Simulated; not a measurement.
# S_P-In_B (+1) in a 54-atom cell of BP (F-43m)

How does the lattice of BP (F-43m) respond to S_P-In_B at charge +1, and which states lie at the filling edge? The model is a cell of 54 host atoms with 1 P and 1 B taken out and 1 S and 1 In put in.

Method: plane-wave PAW DFT, r2SCAN; relaxation and single points of a defect supercell at fixed charge in a uniform background.

**1. The structure**

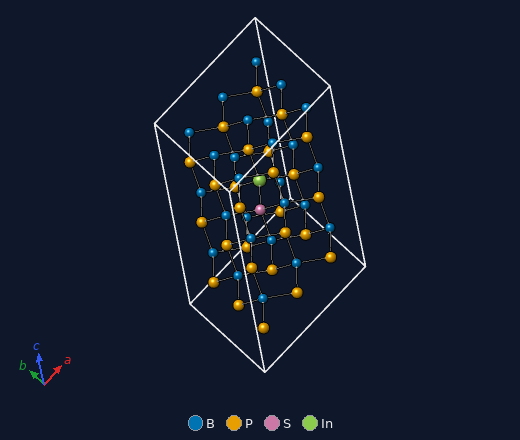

Start, viewed slightly off an axis; boron blue, phosphorus orange, sulfur pink, indium green.

The cell holds 54 atoms: 26 B, 26 P, 1 S and 1 In. Cell: a = 9.623 Å, b = 9.623 Å, c = 9.623 Å, α = 60.0°, β = 60.0°, γ = 60.0°. It derives from BP (space group F-43m). Nearest the centre at fractional (0.292, 0.625, 0.625): In35 at 0.98 Å, S10 at 0.98 Å, P16 at 2.47 Å, P12 at 2.47 Å, P28 at 2.47 Å, B17 at 2.47 Å, B33 at 2.47 Å, B29 at 2.47 Å. The cell carries charge +1.

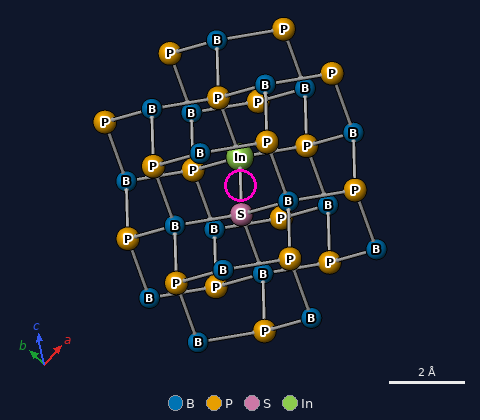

The atoms within 5 Å of the centre. A ring marks the centre wherever it is empty.

As a file:

```xyz
54
Lattice="0.0000 6.8046 6.8046 6.8046 0.0000 6.8046 6.8046 6.8046 0.0000" Properties=species:S:1:pos:R:3 pbc="T T T"
B     0.0000    0.0000    0.0000
P     3.4023    3.4023    3.4023
B     2.2682    2.2682    0.0000
P     5.6705    5.6705    3.4023
B     4.5364    4.5364    0.0000
P     7.9386    7.9386    3.4023
B     2.2682    0.0000    2.2682
P     5.6705    3.4023    5.6705
B     4.5364    2.2682    2.2682
S     7.9386    5.6705    5.6705
B     6.8046    4.5364    2.2682
P    10.2068    7.9386    5.6705
B     4.5364    0.0000    4.5364
P     7.9386    3.4023    7.9386
B     6.8046    2.2682    4.5364
P    10.2068    5.6705    7.9386
B     9.0727    4.5364    4.5364
P    12.4750    7.9386    7.9386
B     0.0000    2.2682    2.2682
P     3.4023    5.6705    5.6705
B     2.2682    4.5364    2.2682
P     5.6705    7.9386    5.6705
B     4.5364    6.8046    2.2682
P     7.9386   10.2068    5.6705
B     2.2682    2.2682    4.5364
P     5.6705    5.6705    7.9386
B     4.5364    4.5364    4.5364
P     7.9386    7.9386    7.9386
B     6.8046    6.8046    4.5364
P    10.2068   10.2068    7.9386
B     4.5364    2.2682    6.8046
P     7.9386    5.6705   10.2068
B     6.8046    4.5364    6.8046
P    10.2068    7.9386   10.2068
In    9.0727    6.8046    6.8046
P    12.4750   10.2068   10.2068
B     0.0000    4.5364    4.5364
P     3.4023    7.9386    7.9386
B     2.2682    6.8046    4.5364
P     5.6705   10.2068    7.9386
B     4.5364    9.0727    4.5364
P     7.9386   12.4750    7.9386
B     2.2682    4.5364    6.8046
P     5.6705    7.9386   10.2068
B     4.5364    6.8046    6.8046
P     7.9386   10.2068   10.2068
B     6.8046    9.0727    6.8046
P    10.2068   12.4750   10.2068
B     4.5364    4.5364    9.0727
P     7.9386    7.9386   12.4750
B     6.8046    6.8046    9.0727
P    10.2068   10.2068   12.4750
B     9.0727    9.0727    9.0727
P    12.4750   12.4750   12.4750
```

The host's dielectric constants go in as inputs: 9.31 for the electrons alone, 9.42 with the ions, computed on the host (DFPT, PBEsol, on the r2SCAN cell), and a cell off the functional's own equilibrium shifts the ionic part.

The cell's shortest repeat is 9.6 Å.

**2. Relaxation, r2SCAN**

Each atom starts 0.05 Å or so off its site in a random direction: a symmetric start keeps its symmetry, and would miss off-centre moves and Jahn–Teller distortions. Forces are taken on a 2×2×2 shifted mesh. The cell holds 1 electron fewer than the neutral one, with a uniform background that keeps it neutral on the whole.

qp1.relax/input.yaml reads:

```yaml
crystal:
  lattice:
    - [0.0, 2.26818541, 2.26818541]
    - [2.26818541, 0.0, 2.26818541]
    - [2.26818541, 2.26818541, 0.0]
  atoms:
    - { symbol: B, position: [0.0, 0.0, 0.0] }
    - { symbol: P, position: [0.75, 0.75, 0.75] }
  supercell: [3, 3, 3]
  defects:
    - { substitution: { at: 9, symbol: S } }
    - { substitution: { at: 34, symbol: In } }
total_charge: 1
basis:
  ecutwfc: 500
  xc_grid: 2
hamiltonian:
  xc: r2scan
  pseudopotentials: { kind: paw, paw: { folder: soft_1 } }
kpoints:
  mp_grid: { grid: [2, 2, 2], shift: [0.5, 0.5, 0.5] }
scf:
  occupations: { method: fixed }
  max_iter: 60
output:
  forces: true
  charged_corrections:
    epsilon: 9.31
    static_epsilon: 9.42
    defect_position: [0.291667, 0.625, 0.625]
relax:
  f_tol: 0.02
  max_steps: 80
  random_displacement: { amplitude: 0.05, seed: 2424 }
checkpoint:
  write: "../qp1.relax.run"
  compress: false
  write_wavefunctions: true
  write_every: 100000
```

The run is started by

```
$ dft run input.yaml --threads 4 --pin off --max-ram 7536MiB --backend cpu --events-out ev --progress --plain --runs-dir out
```

Numbers of over 12 decimals in the logs are rounded to 6 here.

What it wrote:

```text
[... repeated set-up lines and file paths are left out, and long positions are rounded to six places ...]
Engine: dft, aarch64-unknown-linux-gnu
Pseudopotentials: kind: paw
Pseudopotential: B, paw, valence charge 3, recommended cutoff 500 eV (meta_gga), soft_1/B.paw
Pseudopotential: P, paw, valence charge 5, recommended cutoff 500 eV (meta_gga), soft_1/P.paw
Pseudopotential: S, paw, valence charge 6, recommended cutoff 500 eV (meta_gga), soft_1/S.paw
Pseudopotential: In, paw, valence charge 13, recommended cutoff 500 eV (meta_gga), soft_1/In.paw
Functional definition: r2SCAN
  parameter k0 = 0.174
  parameter k1 = 0.065
  parameter a1 = 4.9479
  exchange = r2scan_x(k0 = k0, k1 = k1, a1 = a1)
  correlation = r2scan_c
Crystal: 54 atoms, lattice volume = 630.129 Å³
Basis set: ecut = 500 eV, 16049 PW (Γ), exchange–correlation on 144×144×144 points (8 copies of the dense FFT grid, shifted against one another)
Bands: 167, of which v1, the nominal top of the filled ones, is band 113 counted from 1 (112 counted from 0)
Symmetry: 1 space group operations
k-points: 4 of 8 (time reversal used)
Non-local potential: B, projectors of the file, l = 0: 2, l = 1: 2, l = 2: 1
Non-local potential: P, projectors of the file, l = 0: 2, l = 1: 2, l = 2: 1
Non-local potential: S, projectors of the file, l = 0: 2, l = 1: 2, l = 2: 1
Non-local potential: In, projectors of the file, l = 0: 2, l = 1: 2, l = 2: 2, l = 3: 1
PAW form: soft (Blöchl's): semilocal exchange-correlation on the pseudo side does not see the compensation charge
PAW frozen core: B, regenerated for the run's functional (the file was generated under x = pbe(κ = 0.804, μ = 0.219515), c = pbe(β = 0.066725))
PAW frozen core: P, regenerated for the run's functional (the file was generated under x = pbe(κ = 0.804, μ = 0.219515), c = pbe(β = 0.066725))
PAW frozen core: S, regenerated for the run's functional (the file was generated under x = pbe(κ = 0.804, μ = 0.219515), c = pbe(β = 0.066725))
PAW frozen core: In, regenerated for the run's functional (the file was generated under x = pbe(κ = 0.804, μ = 0.219515), c = pbe(β = 0.066725))
PAW one-centre angular grid: B, 302 points (default); XC on 223 of its mesh's 2233 points in the sphere
PAW one-centre angular grid: P, 302 points (default); XC on 160 Gauss nodes
PAW one-centre angular grid: S, 302 points (default); XC on 160 Gauss nodes
PAW one-centre angular grid: In, 590 points (default); XC on 160 Gauss nodes
Initial density: superposition of atomic densities (chi_scale 0.1, normalization cell, long waves kept (reshape's long-wave potential 0.08 eV rms))
Initial wavefunctions: pseudopotential atomic-orbital guess
Functional: x = r2scan, c = r2scan; τ floored in thin density (d = 2e-4 eV/Å³)
SCF iter   1: F=—  HF=-30358.878003 eV  |F-HF|=—  |Δ(HF+E_count)|=         —  Δρ=8.61e-2  dr2=5.30e1  dr2_τ=5.64e0  ethr=3.10e-3  ⟨swp⟩=6.8  Hψ=2638  notcnv=0  defer=202
preconditioner: auto → Resta (q_TF=auto, 2.300 Å⁻¹)  ε∞=4.3  [insulator: Δε(μ)=2.150 eV  Ē_g=12.229 eV  n_scr=136 (ndim 8)  ℏωp=22.2 eV  f_vac=0.000  ε∞_Penn≈4.3]
SCF iter   2: F=—  HF=-30349.141615 eV  |F-HF|=—  |Δ(HF+E_count)|=    9.74e0  Δρ=4.31e-2  dr2=1.16e1  dr2_τ=2.51e-1  ethr=3.10e-3  ⟨swp⟩=4.0  Hψ=1202  notcnv=0  defer=204
SCF iter   3: F=—  HF=-30347.969976 eV  |F-HF|=—  |Δ(HF+E_count)|=    1.17e0  Δρ=8.59e-3  dr2=5.09e-1  dr2_τ=2.13e-2  ethr=3.10e-3  ⟨swp⟩=4.8  Hψ=1141  notcnv=0  defer=206
SCF iter   4: F=—  HF=-30347.991430 eV  |F-HF|=—  |Δ(HF+E_count)|=   2.15e-2  Δρ=1.57e-3  dr2=1.34e-2  dr2_τ=9.34e-4  ethr=2.25e-4  ⟨swp⟩=3.8  Hψ=951  notcnv=0  defer=208
SCF iter   5: F=—  HF=-30347.995683 eV  |F-HF|=—  |Δ(HF+E_count)|=   4.25e-3  Δρ=4.52e-4  dr2=1.22e-3  dr2_τ=7.62e-5  ethr=5.95e-6  ⟨swp⟩=4.0  Hψ=1126  notcnv=0  defer=208
SCF iter   6: F=—  HF=-30347.995678 eV  |F-HF|=—  |Δ(HF+E_count)|=   5.18e-6  Δρ=8.90e-5  dr2=3.61e-5  dr2_τ=2.72e-6  ethr=5.38e-7  ⟨swp⟩=2.0  Hψ=1134  notcnv=0  defer=208
SCF iter   7: F=-30347.995676 eV  HF=-30347.995677 eV  |F-HF|=1.06e-6  |Δ(HF+E_count)|=   5.05e-7  Δρ=2.03e-5  dr2=2.08e-6  dr2_τ=8.76e-8  ethr=4.42e-9  ⟨swp⟩=7.0  Hψ=2658  notcnv=0
SCF 1 converged in 7 iterations: F = -30347.995676 eV  dr2 = 2.08e-6
  greatest PAW one-centre occupation: 0.977 electrons in one spin orbital (limit 2), on the In atom at site 34 (counted from 0), in its partial waves of l = 2
relax step   1: F+E_penalty+E_count = -30347.99567643 eV  Δ(F+E_penalty+E_count) = +0.000e0 eV  max|allowed force component| = 1.034e1 eV/Å  Δτ_max = 0.0000 Å  (7 SCF iters, dr2 threshold 1.00e-5 eV, accepted)
[... the SCF cycles and remarks between the steps are left out from here to the last step ...]
relax step   2: F+E_penalty+E_count = -30355.20672176 eV  Δ(F+E_penalty+E_count) = -7.211e0 eV  max|allowed force component| = 3.334e0 eV/Å  Δτ_max = 0.1917 Å  (5 SCF iters, dr2 threshold 1.00e-4 eV, accepted)
relax step   3: F+E_penalty+E_count = -30357.38954602 eV  Δ(F+E_penalty+E_count) = -2.183e0 eV  max|allowed force component| = 6.712e-1 eV/Å  Δτ_max = 0.1570 Å  (5 SCF iters, dr2 threshold 1.00e-4 eV, accepted)
relax step   4: F+E_penalty+E_count = -30357.43311273 eV  Δ(F+E_penalty+E_count) = -4.357e-2 eV  max|allowed force component| = 1.444e-1 eV/Å  Δτ_max = 0.0538 Å  (5 SCF iters, dr2 threshold 2.82e-5 eV, accepted)
relax step   5: F+E_penalty+E_count = -30357.43574375 eV  Δ(F+E_penalty+E_count) = -2.631e-3 eV  max|allowed force component| = 3.615e-2 eV/Å  Δτ_max = 0.0262 Å  (5 SCF iters, dr2 threshold 1.30e-6 eV, accepted)
SCF iter   1: F=—  HF=-30357.436352 eV  |F-HF|=—  |Δ(HF+E_count)|=         —  Δρ=2.25e-4  dr2=2.71e-4  dr2_τ=3.20e-4  ethr=1.71e-6  ⟨swp⟩=5.0  Hψ=1405  notcnv=0  defer=207
SCF iter   2: F=—  HF=-30357.436597 eV  |F-HF|=—  |Δ(HF+E_count)|=   2.45e-4  Δρ=1.19e-4  dr2=5.86e-5  dr2_τ=9.87e-7  ethr=1.20e-7  ⟨swp⟩=2.0  Hψ=1152  notcnv=0  defer=207
SCF iter   3: F=—  HF=-30357.436391 eV  |F-HF|=—  |Δ(HF+E_count)|=   2.06e-4  Δρ=2.99e-5  dr2=3.79e-6  dr2_τ=2.22e-7  ethr=2.59e-8  ⟨swp⟩=2.8  Hψ=890  notcnv=0  defer=207
SCF iter   4: F=—  HF=-30357.436392 eV  |F-HF|=—  |Δ(HF+E_count)|=   6.78e-7  Δρ=5.11e-6  dr2=1.43e-7  dr2_τ=5.85e-9  ethr=1.68e-9  ⟨swp⟩=2.0  Hψ=928  notcnv=0  defer=207
SCF iter   5: F=-30357.436392 eV  HF=-30357.436392 eV  |F-HF|=1.52e-9  |Δ(HF+E_count)|=   5.87e-8  Δρ=1.18e-6  dr2=1.22e-8  dr2_τ=5.32e-10  ethr=4.42e-11  ⟨swp⟩=5.0  Hψ=2019  notcnv=0
SCF 6 converged in 5 iterations: F = -30357.436392 eV  dr2 = 1.22e-8
relax step   6: F+E_penalty+E_count = -30357.43639168 eV  Δ(F+E_penalty+E_count) = -6.479e-4 eV  max|allowed force component| = 1.338e-3 eV/Å  Δτ_max = 0.0034 Å  (5 SCF iters, accepted)
NSCF: frozen V_eff on 4 k-points
the band table was solved once a step of the walk had ended and its energy, with any forces and stress, was formed, with the checks that follow a solve (3949 applications of the Hamiltonian). They found nothing against the state; [...]
iter 1 solved again at ethr=5.43e-12 eV; its pass at ethr=3.10e-3 eV (dr2=1.23e-8 eV) is discarded
SCF iter   1: F=—  HF=-30357.436392 eV  |F-HF|=—  |Δ(HF+E_count)|=         —  Δρ=1.19e-6  dr2=1.22e-8  dr2_τ=5.32e-10  ethr=5.43e-12  ⟨swp⟩=1.0  Hψ=1868  notcnv=0
SCF iter   2: F=-30357.436392 eV  HF=-30357.436392 eV  |F-HF|=1.01e-9  |Δ(HF+E_count)|=  9.20e-10  Δρ=7.06e-7  dr2=3.44e-9  dr2_τ=7.26e-11  ethr=5.41e-12  ⟨swp⟩=3.0  Hψ=1577  notcnv=0
SCF 7 converged in 2 iterations: F = -30357.436392 eV  dr2 = 3.44e-9
NSCF: frozen V_eff on 4 k-points
the band table was solved once a step of the walk had ended and its energy, with any forces and stress, was formed, with the checks that follow a solve (2506 applications of the Hamiltonian). They found nothing against the state; [...]
SCF converged after 2 iterations
Free energy (F): -30357.436392 eV
Harris-Foulkes:  -30357.436392 eV  (|F-HF|=1.01e-9)
Internal energy: -30357.436392 eV  (E = F + TS)
E sigma→0 (E₀):  -30357.436392 eV
Fermi energy:    9.752283 eV
--- Per-component energies (eV) ---
  E_band       = 530.175267
  E_kinetic    = 3482.535446
  E_local      = -3002.014733  (includes V_loc(G=0)·N_el)
  E_nonlocal   = 1372.874692
  E_hartree    = 1061.828094
  E_xc         = -2857.700703
  E_vxc        = -3021.574924  (∫ρ·V_xc dr)
  E_paw        = -21639.797553  (= ΣΔE_a)
  E_vpaw       = -564.645456  (= ΣTr[D̂ρ^β])
  E_aug_tail   = -0.000066  (compensation charges beyond the density's cutoff)
  E_vtau       = 139.344225  (kinetic-family band-sum trace: ∫τ·v_τ [+ j·A + Jᵃ·Aᵃ] dr)
  E_ewald      = -8773.175956
  E_core_change = -1.985613  (= ΣΔE_core)
  E_smearing   = -0.000000  (= −TS)
  E_closure    = 0.000000  (closes the sum)
  E_deformation_potential = 16.672316  (in the stress; not in F)
  Σ components = -30357.436392   (vs F -30357.436392, Δ=0.00e0)
--- Forces (eV/Å), atoms counted from 1 ---
  atom   1  B     -0.00048327    -0.00003847    -0.00005070
  atom   2  P      0.00016372     0.00010114     0.00012310
  [... 2 atoms left out ...]
  atom   5  B     -0.00075196     0.00140628     0.00003491
  [... 4 atoms left out ...]
  atom  10  S      0.00004522     0.00028895     0.00030475
  [... 1 atom left out ...]
  atom  12  P      0.00061292     0.00088451     0.00073714
  atom  13  B     -0.00078779     0.00009462     0.00129789
  [... 2 atoms left out ...]
  atom  16  P      0.00067461     0.00088756     0.00086281
  atom  17  B     -0.00026552    -0.00089236    -0.00088973
  [... 10 atoms left out ...]
  atom  28  P      0.00060907     0.00084502     0.00075174
  atom  29  B     -0.00091301    -0.00004385    -0.00099244
  [... 3 atoms left out ...]
  atom  33  B     -0.00077293    -0.00101485    -0.00014903
  [... 1 atom left out ...]
  atom  35  In     0.00065093     0.00079043     0.00081590
  [... 19 atoms left out ...]
  max |Σ_I F_I| component: 5.17e-3 eV/Å
--- Charged-cell corrections in eV (Makov–Payne, q = +1.000 e, ε = 9.420) ---
  F (periodic)     = -30357.436392  (uncorrected; the corrections below are reported, never added to it)
  E_corr1          = +0.257494  (monopole, q²α_M/2εL)
  F Makov-Payne    = -30357.178898  (F + E_corr1; no measured alignment; for a localised charge, not one spread in a band: unchecked)
  no potential alignment in this run, which stands beside a crystal: run the host's input off dft write-host-input, and read the two finished runs by dft place-levels (neither reads a slab, a wire or a sheet, whose cell leaves a vacuum)
--- Band table (eV) ---
  k-point 0: bands = ["-7.6760", "-6.4381", "-5.8647", "-5.8646", [... 159 left out ...] "15.7074", "16.1391", "16.1674", "16.1674"]
  k-point 1: bands = ["-7.6540", "-6.2097", "-5.9576", "-5.8684", [... 159 left out ...] "15.9750", "16.0618", "16.0800", "16.1249"]
  [... further k-points left out ...]
--- Relaxed structure (6 steps of the walk, 6 accepted, 0 SCFs on fresh bases) ---
  F+E_penalty+E_count = -30357.43639168 eV   max|allowed force component| = 1.338e-3 eV/Å
  atoms:
    - { symbol: B, position: [-0.001445, 0.001212, 0.000441] }
    - { symbol: P, position: [0.249978, 0.249658, 0.248886] }
    [... 2 atoms left out ...]
    - { symbol: B, position: [-0.007006, 0.006739, 0.667241] }
    [... 4 atoms left out ...]
    - { symbol: S, position: [0.236489, 0.571849, 0.571077] }
    [... 1 atom left out ...]
    - { symbol: P, position: [0.233815, 0.569176, 0.960078] }
    - { symbol: B, position: [-0.007006, 0.668013, 0.005968] }
    [... 2 atoms left out ...]
    - { symbol: P, position: [0.233815, 0.960849, 0.568403] }
    - { symbol: B, position: [-0.007542, 0.668008, 0.667237] }
    [... 10 atoms left out ...]
    - { symbol: P, position: [0.625485, 0.569178, 0.568403] }
    - { symbol: B, position: [0.332653, 0.327816, 0.667235] }
    [... 3 atoms left out ...]
    - { symbol: B, position: [0.332654, 0.668007, 0.327044] }
    [... 1 atom left out ...]
    - { symbol: In, position: [0.335453, 0.670817, 0.670046] }
    [... 19 atoms left out ...]
```

Wall time 2.8 min (4 threads of Arm Neoverse V1, shared host); peak memory 3.1 GiB; 11 min of CPU time.

The steps of the relaxation:

| step | energy less that of the first step (eV) | largest force component (eV/Å) |
| --- | --- | --- |
| 1 | 0.0000 | 10.3395 |
| 2 | -7.2110 | 3.3340 |
| 3 | -9.3939 | 0.6712 |
| 4 | -9.4374 | 0.1444 |
| 5 | -9.4401 | 0.0361 |
| 6 | -9.4407 | 0.0013 |

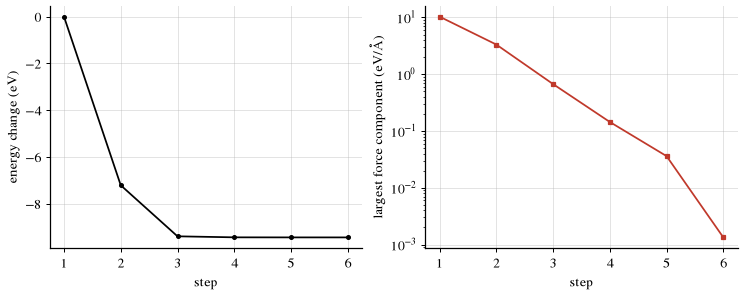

Energy and largest force along the relaxation.

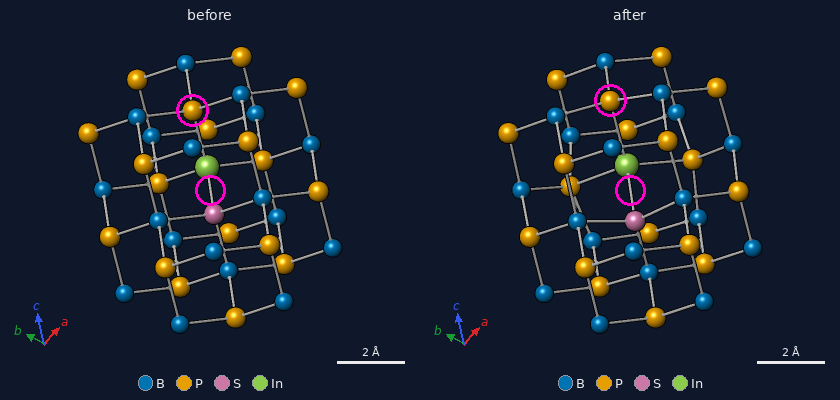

Before and after: the atoms that start within 5 Å of the centre. P12, which moves most, is ringed if it is among them. A ring with no atom in it marks the empty centre.

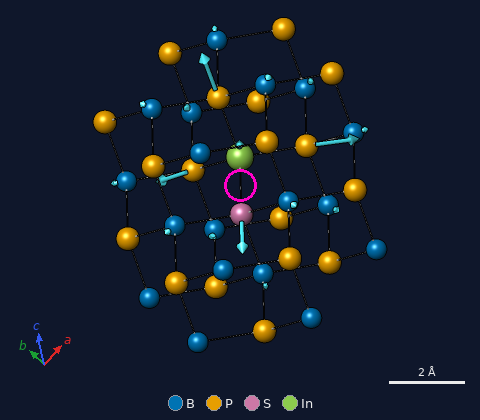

Displacements in the relaxation from the typed sites near the centre, exaggerated, the mean shift taken out; the longest in the cell stands for 0.34 Å. A ring marks the centre wherever it is empty.

The atoms that moved most (Å, from the sites as typed, ahead of the random displacement, the mean shift of all atoms taken out):

| atom | dx | dy | dz | length |
| --- | --- | --- | --- | --- |
| P12 | 0.191 | 0.191 | -0.206 | 0.340 |
| P16 | 0.191 | -0.206 | 0.191 | 0.340 |
| P28 | -0.206 | 0.191 | 0.191 | 0.340 |
| S10 | -0.170 | -0.170 | -0.170 | 0.294 |
| In35 | 0.043 | 0.043 | 0.043 | 0.074 |
| B17 | 0.005 | -0.042 | -0.042 | 0.059 |
| B29 | -0.042 | 0.005 | -0.042 | 0.059 |
| B33 | -0.042 | -0.042 | 0.005 | 0.059 |

The largest force component ends at 0.0013 eV/Å, within the tolerance of 0.02 eV/Å. The energy fell by 9.44 eV, counted from the randomly displaced start.

Neighbours of the ideal centre at the end:

| atom | distance (Å) |
| --- | --- |
| In35 | 1.058 |
| S10 | 1.275 |
| B29 | 2.524 |
| B33 | 2.529 |
| B17 | 2.536 |
| P28 | 2.779 |
| P12 | 2.787 |
| P16 | 2.792 |

(Continued in part 2 of 2.)

[Logs are printed without paths, hosts, clocks, repeated set-up lines and the standing remarks that a program may print on its own settings, such as how far it seeks lower states.]

[Hosts, paths, dates, database ids (printed as entryN), source tags and the programs' standing remarks are cut or masked in the printed files.]

[A defect's name tells the site on which it was built; relaxed atoms can leave that site.]

[For some hosts the program warned that the k-mesh of the response run may be too coarse for force constants and the static dielectric constant; such warnings are not shown here.]
